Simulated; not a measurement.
# Cl on the O site in BaO: how the atoms around it move

Cl on the O site in BaO, a crystal with space group Fm3̄m: charge state −1, in a supercell of 54 atoms. The atoms were relaxed with r²SCAN.

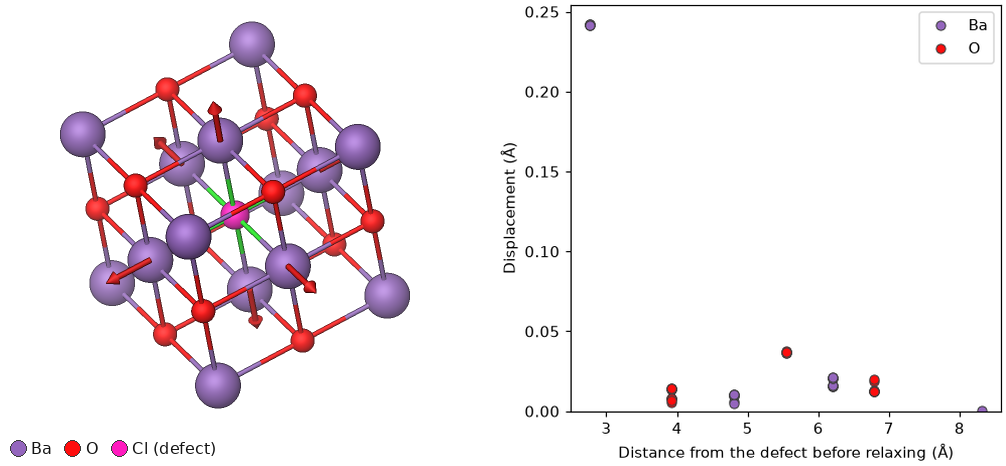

Left: the surroundings of the defect before relaxing, with arrows 6 times as long as the displacements. Right: how far each other atom moves.

The nearest neighbours of the Cl atom are six Ba. Their distance from it grows from 2.77 to 3.01 Å on average. The largest displacement of another atom is 0.24 Å; beyond 5.9 Å, half the shortest distance between a defect and its periodic image, no atom moves by more than 0.03 Å.

Run time: 3.6 min on 4 threads of Intel Xeon Platinum 8375C at 2.90GHz (Ice Lake), shared host (relaxation of atoms, r2SCAN, Ba27ClO26, 54 atoms, charge -1, k-mesh 1×1×1, cutoff 500 eV).
